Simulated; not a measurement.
# Cs2TlBiI6: bonding charge in real space

For Cs2TlBiI6 at its listed geometry, this session asks how the density differs from that of free atoms, which states sit where, how the functional moves the density, how charge passes between sublattices and where an added electron goes.

Program: an electronic-structure code. Level of theory: DFT PBEsol, scalar-relativistic, plane waves, PAW. These are calculated values, not measurements.

### Step 1. Starting point

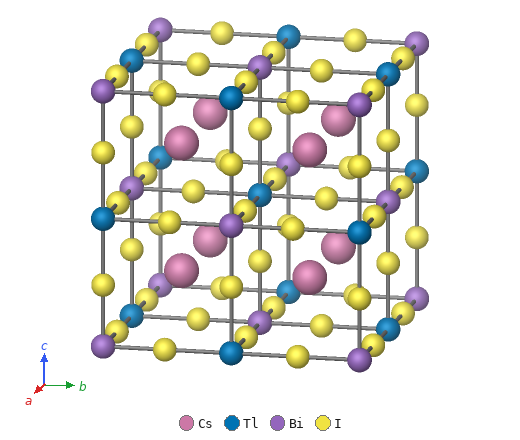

Start, viewed slightly off an axis; caesium pink, thallium blue, bismuth purple, iodine yellow. Atoms on the faces are drawn again on the opposite ones. The cell drawn here is the conventional one.

As a file:

```
Cs Tl Bi I
1.0
     0.00000    6.42590    6.42590
     6.42590    0.00000    6.42590
     6.42590    6.42590    0.00000
Cs Tl Bi I
2 1 1 6
Direct
  0.75000 0.75000 0.75000
  0.25000 0.25000 0.25000
  0.50000 0.50000 0.50000
  0.00000 0.00000 0.00000
  0.75943 0.24057 0.24057
  0.24057 0.24057 0.75943
  0.24057 0.75943 0.75943
  0.24057 0.75943 0.24057
  0.75943 0.24057 0.75943
  0.75943 0.75943 0.24057
```

The structure comes from the Materials Project (structure only).

### Step 2. Ground state at the listed geometry

input.yaml

```yaml
crystal:
  lattice:
    - [0.0, 6.4259, 6.4259]
    - [6.4259, 0.0, 6.4259]
    - [6.4259, 6.4259, 0.0]
  atoms:
    - { symbol: Cs, position: [0.75, 0.75, 0.75] }
    - { symbol: Cs, position: [0.25, 0.25, 0.25] }
    - { symbol: Tl, position: [0.5, 0.5, 0.5] }
    - { symbol: Bi, position: [0.0, 0.0, 0.0] }
    - { symbol: I, position: [0.759432, 0.240568, 0.240568] }
    - { symbol: I, position: [0.240568, 0.240568, 0.759432] }
    - { symbol: I, position: [0.240568, 0.759432, 0.759432] }
    - { symbol: I, position: [0.240568, 0.759432, 0.240568] }
    - { symbol: I, position: [0.759432, 0.240568, 0.759432] }
    - { symbol: I, position: [0.759432, 0.759432, 0.240568] }
basis:
  ecutwfc: 500
  fft_grid_basis: typed
kpoints:
  mp_grid: { grid: [4, 4, 4] }
hamiltonian:
  xc: pbesol
  pseudopotentials: { kind: paw }
scf:
  occupations: { method: gaussian, width: 0.05 }
output:
  forces: true
  stress: true
  eigenvalues: true
  bader: true
  write_density: true
  volumetric_format: npy
  elf: true
```

Launch:

```console
dft run input.yaml --threads 2 --pin off --max-ram 4096MiB --backend cpu --events-out ev --progress --plain --runs-dir out
```

Standard output, cut to the lines that bear on the results:

```text
Warning: RAYON_NUM_THREADS=2 ignored (pool sized by the plan → 2); use --threads N
[...]
Pseudopotentials: kind: paw
Pseudopotential: Cs, paw, valence charge 9, recommended cutoff 420 eV (normal), Cs.paw
Pseudopotential: Tl, paw, valence charge 13, recommended cutoff 420 eV (normal), Tl.paw
Pseudopotential: Bi, paw, valence charge 15, recommended cutoff 420 eV (normal), Bi.paw
Pseudopotential: I, paw, valence charge 17, recommended cutoff 420 eV (normal), I.paw
Functional definition: PBEsol
[...]
Crystal: 10 atoms, lattice volume = 530.679 Å³
Basis set: ecut = 500 eV, 13539 PW (Γ), exchange–correlation on 144×144×144 points (8 copies of the dense FFT grid, shifted against one another)
[...]
  atom   7  I      0.06419458    -0.00000000     0.00000000
  atom   8  I     -0.00000000    -0.06419458     0.00000000
[...]
--- Stress (GPa, compression-positive) ---
       -0.987399       0.000000      -0.000000
       -0.000000      -0.987399       0.000000
        0.000000       0.000000      -0.987399
  P = ⅓ Tr σ = -0.9874 GPa (-9.874 kbar)
--- Band table (eV; the first three rows and the last of 8) ---
[...]
--- Bader charges: 10 sites ---
  site symbol  charge [e]  shift [e]
     0     Cs      0.8851     0.0000
     1     Cs      0.8851     0.0000
     2     Tl      0.5341     0.0000
     3     Bi      1.0633     0.0000
     4      I     -0.5613     0.0000
     5      I     -0.5613     0.0000
     6      I     -0.5613     0.0000
     7      I     -0.5613     0.0000
     8      I     -0.5613     0.0000
     9      I     -0.5613     0.0000
  estimated error of the sums over rays = 3.7e-4 e
```

It took 77 s on 2 threads of Arm Neoverse N1, shared host; peak memory 1.3 GiB.

### Step 3. The fields of the base run

Axes a, b and c in the maps are those of this run's conventional cell (a, b, c = 12.852, 12.852, 12.852 Å).

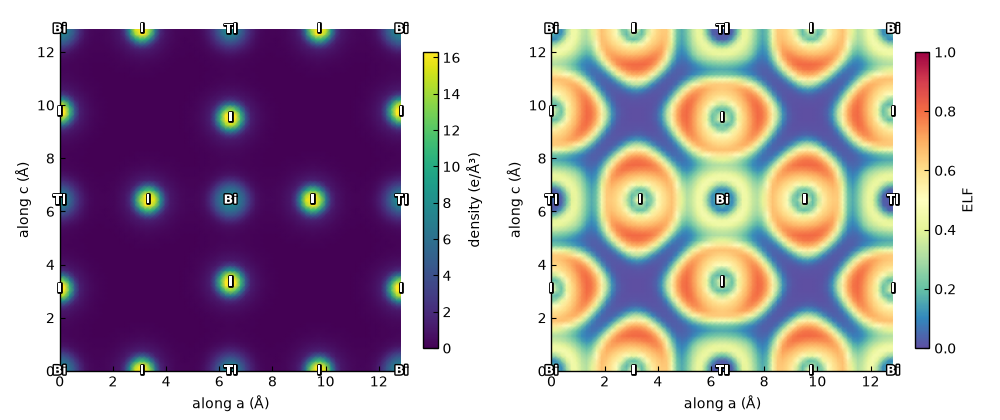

Density (left) and ELF (right) in a lattice plane of the grid's cell (edges 12.85 and 12.85 Å, at 0.000 of the third edge), which holds Tl and Bi and I. Only atoms in the plane are labelled; the density scale stops at 16.30 e/Å³. Both are smooth fields of the valence electrons: close to the nuclei they are not physical.

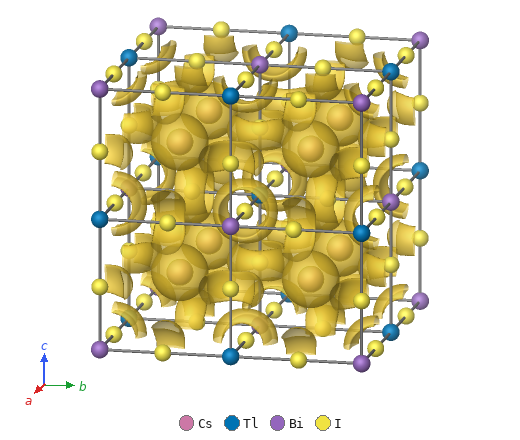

Surface of ELF = 0.76, drawn in one cell.

Outside the cores ELF peaks at 0.82 beside I, off the lines to its neighbours, 1.4 Å from I.

The reference for the deformation density is the superposition of neutral spherical atoms (taken from a run stopped after its first cycle, not shown).

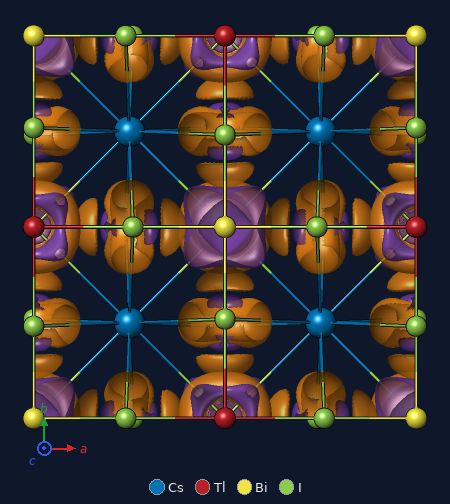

Deformation density (self-consistent density less superposed neutral spherical atoms): orange surfaces at +0.01 and purple ones at −0.01 e/Å³, in the conventional cell seen along the c axis (the regions close to the nuclei are left out).

**Read the map: where is density gained and where lost?**

Bi–I (3.09 Å): Δρ is +0.03 e/Å³ at the midpoint.
I–Tl (3.33 Å): Δρ is +0.008 e/Å³ at the midpoint, so little bond charge builds up halfway.
Cs–I (4.55 Å): Δρ is about zero at the midpoint, so little bond charge builds up halfway.
Outside the cores the largest gain is 0.04 e/Å³, 1.4 Å from an I nucleus, and the largest loss 0.05 e/Å³, 1.1 Å from a Bi nucleus.
The rearranged charge, half the integral of |Δρ|, is about 0.15 e an atom.
Bader charges: Cs +0.89, Tl +0.53, Bi +1.06 and I −0.56 e.

**Metal or insulator at this level?**

It is gapped, with a Kohn–Sham gap of 1.3 eV on the k-point mesh.

### Step 4. Energy-resolved densities and projections

The windows are set from the levels of the base run, in eV from its Fermi level.

Changes to input.yaml since step 2:

```diff
@@ -26,9 +26,27 @@
   occupations: { method: gaussian, width: 0.05 }
+  n_extra_bands: 10
 output:
   forces: true
-  stress: true
+  stress: false
   eigenvalues: true
-  bader: true
-  write_density: true
+  bader: false
+  write_density: false
   volumetric_format: npy
-  elf: true
+  band_densities:
+    - { e_range: [-1.27, -0.66] }
+    - { e_range: [0.66, 1.27] }
+    - { e_range: [-2.93, -0.64] }
+    - { e_range: [-4.34, -3.23] }
+    - { e_range: [-6.23, -5.79] }
+    - { e_range: [-8.91, -8.83] }
+  dos:
+    e_range: [-30, 8]
+    de: 0.02
+    method: { smearing: { sigma: 0.03, scheme: gaussian } }
+    projected: { site_lists: { Bi: [Bi], Cs: [Cs], I: [I], Tl: [Tl] } }
+checkpoint:
+  read: start.run
+  write: ck
+  compress: false
+  write_wavefunctions: false
+  write_every: 100000
```

Launch:

```console
dft run input.yaml --threads 2 --pin off --max-ram 4096MiB --backend cpu --events-out ev --progress --plain --runs-dir out
```

Standard output:

```text
Warning: RAYON_NUM_THREADS=2 ignored (pool sized by the plan → 2); use --threads N
scf.n_extra_bands = 10 over 74 filled bands (N_el = 148.0): the run solves 84 bands
Engine: dft, aarch64-unknown-linux-gnu
[... 6 set-up lines as earlier in the session ...]
  exchange = pbesol_x
  correlation = pbesol_c
Crystal: 10 atoms, lattice volume = 530.679 Å³
Basis set: ecut = 500 eV, 13539 PW (Γ), exchange–correlation on 144×144×144 points (8 copies of the dense FFT grid, shifted against one another)
Bands: 84, of which v1, the nominal top of the filled ones, is band 74 counted from 1 (73 counted from 0)
Symmetry: 48 space group operations
Space group: Fm-3m (ITA 225), of the structure as read, at distance tolerance 8.1e-5 Å
k-points: 8 of 64
Non-local potential: Cs, projectors of the file, l = 0: 3, l = 1: 2, l = 2: 2, l = 3: 2
Non-local potential: Tl, projectors of the file, l = 0: 2, l = 1: 2, l = 2: 2, l = 3: 1
Non-local potential: Bi, projectors of the file, l = 0: 2, l = 1: 2, l = 2: 2, l = 3: 2
Non-local potential: I, projectors of the file, l = 0: 2, l = 1: 2, l = 2: 2, l = 3: 2
PAW form: soft (Blöchl's): semilocal exchange-correlation on the pseudo side does not see the compensation charge
PAW frozen core: Cs, regenerated for the run's functional, and the local potential with it (the file was generated under x = pbe(κ = 0.804, μ = 0.2195149727645171), c = pbe(β = 0.06672455060314922))
PAW frozen core: Tl, regenerated for the run's functional, and the local potential with it (the file was generated under x = pbe(κ = 0.804, μ = 0.2195149727645171), c = pbe(β = 0.06672455060314922))
PAW frozen core: Bi, regenerated for the run's functional, and the local potential with it (the file was generated under x = pbe(κ = 0.804, μ = 0.2195149727645171), c = pbe(β = 0.06672455060314922))
PAW frozen core: I, regenerated for the run's functional, and the local potential with it (the file was generated under x = pbe(κ = 0.804, μ = 0.2195149727645171), c = pbe(β = 0.06672455060314922))
PAW one-centre angular grid: Cs, 194 points (default); XC on 64 Gauss nodes
PAW one-centre angular grid: Tl, 590 points (default); XC on 64 Gauss nodes
PAW one-centre angular grid: Bi, 590 points (default); XC on 64 Gauss nodes
PAW one-centre angular grid: I, 590 points (default); XC on 64 Gauss nodes
Initial density: read from a saved state, or passed on in memory by an earlier SCF of this step, an earlier step, the calling program or the single point that the run made first
Stability of the state it starts from, as read at its close in the unpolarized treatment: not read negative (Ritz values of 1 − χ₀K, real part plus size of imaginary part, from 0.96 to 2.0, by its mixing steps under the symmetry group of the SCF that read it)
Initial wavefunctions: pseudopotential atomic-orbital guess
Functional: x = pbesol(κ = 0.804, μ = 0.12345679012345678), c = pbesol(β = 0.046)
iter 1 solved again at ethr=4.60e-7 eV; its pass at ethr=3.10e-3 eV (dr2=6.81e-4 eV) is discarded
SCF iter   1: F=—  HF=-79312.028985 eV  |F-HF|=—  |Δ(HF+E_count)|=         —  Δρ=2.39e-6  dr2=9.43e-8  ethr=4.60e-7  ⟨swp⟩=3.4  Hψ=4786  notcnv=0
eigensolver tolerance schedule: the retry pair's looser diagonalisation over-reported the residual by 7214.30 of it (diagonalisation noise at an unbounded share of the residual, at the tolerance the schedule requests for it); recorded, not acted on — ethr = c·dr2/N_el stays at c = 1.0e-1
preconditioner: auto → Resta (q_TF=auto, 2.205 Å⁻¹)  ε∞=3.0  [insulator: Δε(μ)=1.333 eV  Ē_g=9.729 eV  σ=0.050 eV  W_gap=1.00  n_scr=112 (ndim 8)  ℏωp=13.9 eV  f_vac=0.185  D(μ)=0.00/eV (n_scr^D=0)  ε∞_Penn≈3.0]
SCF iter   2: F=—  HF=-79312.028863 eV  |F-HF|=—  |Δ(HF+E_count)|=   1.22e-4  Δρ=1.27e-6  dr2=2.37e-8  ethr=6.37e-11  ⟨swp⟩=12.2  Hψ=4010  notcnv=0
SCF iter   3: F=-79312.028863 eV  HF=-79312.028863 eV  |F-HF|=5.54e-9  |Δ(HF+E_count)|=   1.78e-8  Δρ=6.62e-7  dr2=7.72e-9  ethr=1.60e-11  ⟨swp⟩=2.1  Hψ=2161  notcnv=0
SCF 1 converged in 3 iterations: F = -79312.028863 eV  dr2 = 7.72e-9
NSCF: frozen V_eff on 5 k-points
SCF converged after 3 iterations
Free energy (F): -79312.028863 eV
Harris-Foulkes:  -79312.028863 eV  (|F-HF|=5.54e-9)
Internal energy: -79312.028863 eV  (E = F + TS)
E sigma→0 (E₀):  -79312.028863 eV
Fermi energy:    4.121779 eV
--- Per-component energies (eV) ---
  E_band       = -2883.521626
  E_kinetic    = 2048.166799
  E_local      = -18984.603690  (includes V_loc(G=0)·N_el)
  E_nonlocal   = 413.025134
  E_hartree    = 9024.568942
  E_xc         = -1484.699790
  E_vxc        = -1304.780536  (∫ρ·V_xc dr)
  E_paw        = -58911.641050  (= ΣΔE_a)
  E_vpaw       = -3104.471929  (= ΣTr[D̂ρ^β])
  E_aug_tail   = -0.000424  (compensation charges beyond the density's cutoff)
  E_ewald      = -11419.733974
  E_core_change = 2.889190  (= ΣΔE_core)
  E_smearing   = -0.000000  (= −TS)
  E_closure    = 0.000000  (closes the sum)
  Σ components = -79312.028863   (vs F -79312.028863, Δ=0.00e0)
--- Forces (eV/Å), atoms counted from 1 ---
  atom   1  Cs     0.00000000    -0.00000000     0.00000000
  atom   2  Cs     0.00000000     0.00000000    -0.00000000
  atom   3  Tl     0.00000000    -0.00000000     0.00000000
  atom   4  Bi     0.00000000    -0.00000000    -0.00000000
  atom   5  I     -0.06412993     0.00000000     0.00000000
  atom   6  I     -0.00000000    -0.00000000    -0.06412993
  atom   7  I      0.06412993    -0.00000000    -0.00000000
  atom   8  I     -0.00000000    -0.06412993    -0.00000000
  atom   9  I      0.00000000     0.06412993     0.00000000
  atom  10  I     -0.00000000    -0.00000000     0.06412993
  max |Σ_I F_I| component: 2.78e-17 eV/Å
--- Band table (eV; the first three rows and the last of 8) ---
  k-point 0: bands = ["-40.6364", "-40.6363", "-40.6363", "-40.6363", "-40.6362", "-40.6362", "-40.5952", "-40.5952", "-40.5952", "-40.5951", "-40.5951", "-40.5951", "-40.5950", "-40.5950", "-40.5950", "-40.5949", "-40.5949", "-40.5949", "-40.4830", "-40.4830", "-40.4830", "-40.4830", "-40.4829", "-40.4829", "-40.4825", "-40.4825", "-40.4824", "-40.4824", "-40.4824", "-40.4823", "-19.5725", "-19.5725", "-19.5540", "-19.5540", "-19.5540", "-18.0021", "-18.0015", "-9.1333", "-8.2545", "-8.2545", "-8.2545", "-8.1567", "-8.1567", "-6.9986", "-6.9986", "-6.9986", "-6.9468", "-6.9468", "-6.5468", "-4.7614", "-4.7614", "-4.7614", "-4.7493", "-4.7493", "-4.7493", "-1.6962", "-0.1840", "-0.1840", "-0.1840", "1.3574", "1.3574", "1.3574", "2.0643", "2.0643", "2.1783", "2.1783", "2.1783", "2.2681", "2.2681", "2.2681", "2.6930", "2.6930", "2.6930", "3.4564", "4.7892", "4.7892", "4.7892", "6.4343", "7.3293", "7.5837", "7.5837", "8.0130", "8.0130", "8.0130"]
  k-point 1: bands = ["-40.6364", "-40.6363", "-40.6363", "-40.6363", "-40.6362", "-40.6362", "-40.5952", "-40.5952", "-40.5952", "-40.5951", "-40.5951", "-40.5951", "-40.5950", "-40.5950", "-40.5950", "-40.5949", "-40.5949", "-40.5949", "-40.4830", "-40.4830", "-40.4830", "-40.4830", "-40.4829", "-40.4829", "-40.4825", "-40.4825", "-40.4824", "-40.4824", "-40.4824", "-40.4823", "-19.5725", "-19.5725", "-19.5540", "-19.5540", "-19.5540", "-18.0020", "-18.0016", "-9.1110", "-8.3105", "-8.2742", "-8.2742", "-8.1319", "-8.1319", "-6.9986", "-6.9986", "-6.9986", "-6.9566", "-6.9566", "-6.4913", "-4.7577", "-4.7577", "-4.7524", "-4.7490", "-4.7490", "-4.7439", "-1.9131", "-0.0257", "-0.0257", "0.2550", "1.3429", "1.4137", "1.4137", "1.7114", "1.7114", "2.0504", "2.0504", "2.1234", "2.2396", "2.2906", "2.2906", "2.5723", "2.5723", "2.6157", "2.7301", "5.3892", "5.3892", "5.5628", "6.8114", "7.5643", "7.8133", "7.8133", "8.0366", "8.1161", "8.1161"]
  k-point 2: bands = ["-40.6364", "-40.6363", "-40.6363", "-40.6363", "-40.6363", "-40.6363", "-40.5952", "-40.5952", "-40.5952", "-40.5951", "-40.5951", "-40.5951", "-40.5950", "-40.5950", "-40.5950", "-40.5949", "-40.5949", "-40.5949", "-40.4830", "-40.4830", "-40.4829", "-40.4829", "-40.4829", "-40.4829", "-40.4825", "-40.4825", "-40.4824", "-40.4824", "-40.4824", "-40.4823", "-19.5725", "-19.5725", "-19.5540", "-19.5540", "-19.5540", "-18.0018", "-18.0018", "-9.0862", "-8.3671", "-8.2887", "-8.2887", "-8.1122", "-8.1122", "-6.9986", "-6.9986", "-6.9986", "-6.9665", "-6.9665", "-6.4373", "-4.7517", "-4.7517", "-4.7510", "-4.7510", "-4.7417", "-4.7398", "-2.0815", "0.2070", "0.2070", "0.8599", "1.2210", "1.2210", "1.2403", "1.6374", "1.6374", "1.8439", "1.8439", "2.0199", "2.0500", "2.3488", "2.3488", "2.3500", "2.4624", "2.4624", "2.4895", "6.1312", "6.1312", "6.3820", "7.1709", "7.5329", "7.5329", "7.5735", "7.8437", "8.3380", "8.3380"]
  k-point 7: bands = ["-40.6364", "-40.6363", "-40.6363", "-40.6363", "-40.6363", "-40.6362", "-40.5952", "-40.5952", "-40.5951", "-40.5951", "-40.5951", "-40.5951", "-40.5950", "-40.5950", "-40.5950", "-40.5949", "-40.5949", "-40.5949", "-40.4830", "-40.4830", "-40.4830", "-40.4830", "-40.4829", "-40.4829", "-40.4825", "-40.4824", "-40.4824", "-40.4824", "-40.4824", "-40.4823", "-19.5725", "-19.5725", "-19.5540", "-19.5540", "-19.5540", "-18.0018", "-18.0018", "-9.0870", "-8.3277", "-8.2593", "-8.2593", "-8.1936", "-8.1269", "-7.0729", "-6.9986", "-6.9986", "-6.9986", "-6.9599", "-6.3286", "-4.7478", "-4.7478", "-4.7451", "-4.7443", "-4.7440", "-4.7427", "-1.9403", "-0.0621", "-0.0621", "0.4098", "1.3079", "1.3720", "1.3720", "1.7711", "1.8688", "1.8688", "2.0774", "2.0774", "2.1499", "2.1547", "2.1583", "2.4687", "2.4687", "2.4757", "2.8016", "5.2979", "5.2979", "6.2331", "7.5859", "8.0539", "8.0539", "8.3879", "8.4348", "8.4407", "8.4407"]
--- Band densities, each state counted as filled ---
  window                                       electrons  max residual (eV)  cut levels
  e_range: [-1.27, -0.66]                       0.312500             2.3e-6           0
  e_range: [0.66, 1.27]                         1.906250             2.1e-4           0
  e_range: [-2.93, -0.64]                      30.000000             2.3e-6           0
  e_range: [-4.34, -3.23]                       6.000000             1.2e-6           0
  e_range: [-6.23, -5.79]                       2.000000             3.6e-7           0
  e_range: [-8.91, -8.83]                      12.000000             3.3e-7           0
```

Run time: 46 s. Hardware: 2 threads of Arm Neoverse N1, shared host; peak memory 1.3 GiB.

```
window (eV from the valence-band maximum)                      what it holds  states a cell (as electrons)                       main Löwdin character
                        −8.24 to −8.16 eV          a separate group of bands                         12.00                           Cs 5p (over 95 %)
                        −5.56 to −5.12 eV          a separate group of bands                          2.00                Tl 6s (65 %) and I 5p (30 %)
                          −3.7 to −2.6 eV          a separate group of bands                          6.00                I 5p (60 %) and Bi 6p (30 %)
                           −2.3 to 0.0 eV       the whole upper valence band                         30.00                                 I 5p (95 %)
                           −0.6 to 0.0 eV        the top of the valence band                          0.31                I 5p (75 %) and Tl 6s (20 %)
                          +1.3 to +1.9 eV  the bottom of the conduction band                          1.91  Bi 6p (50 %), Tl 6p (25 %) and I 5p (20 %)
```

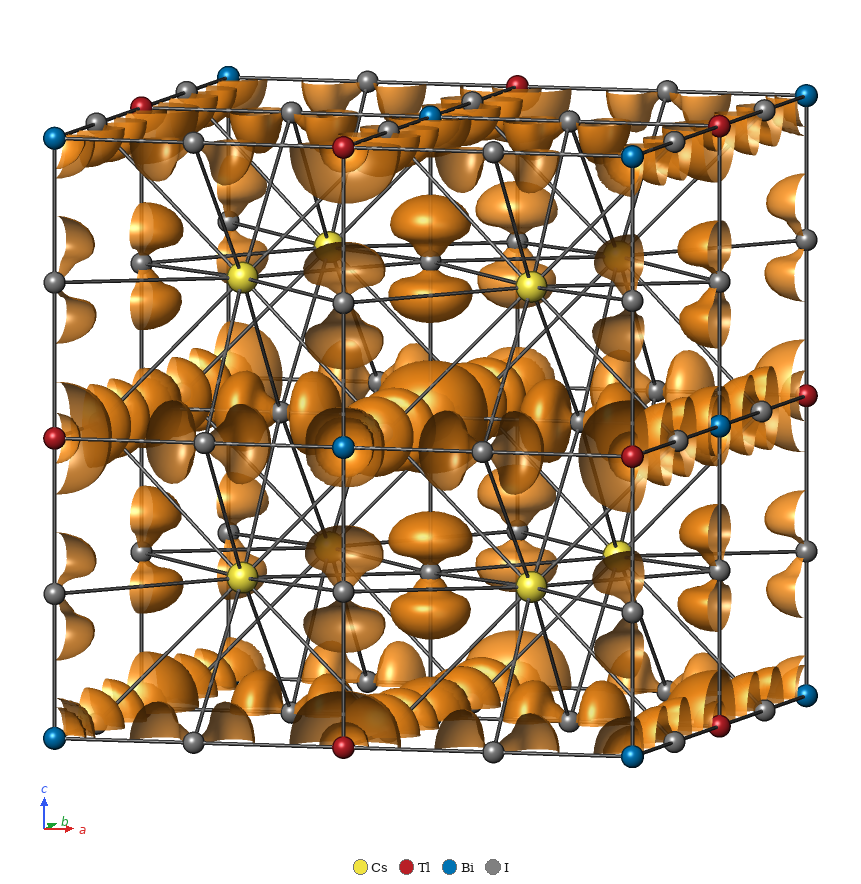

Density of the Kohn–Sham states from −0.6 to 0.0 eV about the valence-band maximum (the top of the valence band), scaled to one electron a cell: orange surface at 0.01 1/Å³, in the conventional cell seen slightly off an axis.

**What is the character of these states?**

- Löwdin projections on the PAW files' atomic orbitals give I 5p (75 %) and Tl 6s (20 %).
- In space (atomic cells sized by Bader volumes) the density divides as I about 75 %, Tl about 15 %, Bi little and Cs little.

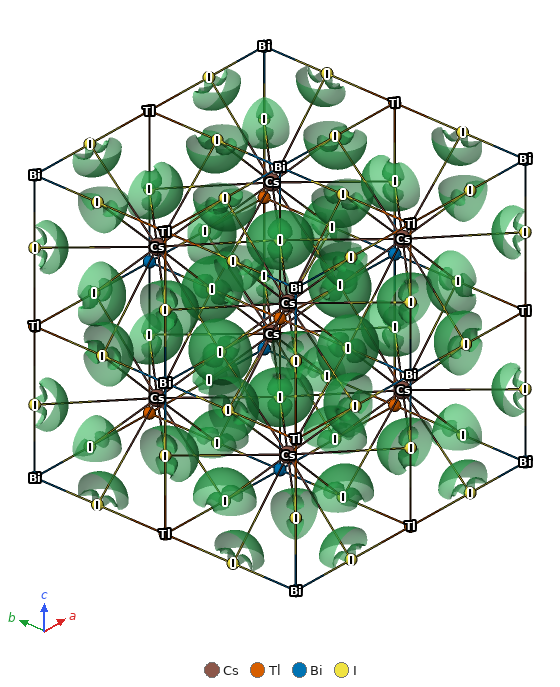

Density of the Kohn–Sham states from −2.3 to 0.0 eV about the valence-band maximum (the whole upper valence band), scaled to one electron a cell: green surface at 0.008 1/Å³, in the conventional cell seen at an oblique angle.

**Which atoms and orbitals make up these states?**

Projected on a minimal set of atomic orbitals (Löwdin), they are I 5p (95 %). In space (atomic cells sized by Bader volumes) the density divides as I about 95 %, Tl little, Cs little and Bi little. The group holds 30 electrons' worth of states (spin counted) in the cell of the calculation (10 atoms).

(Continued in part 2 of 2.)
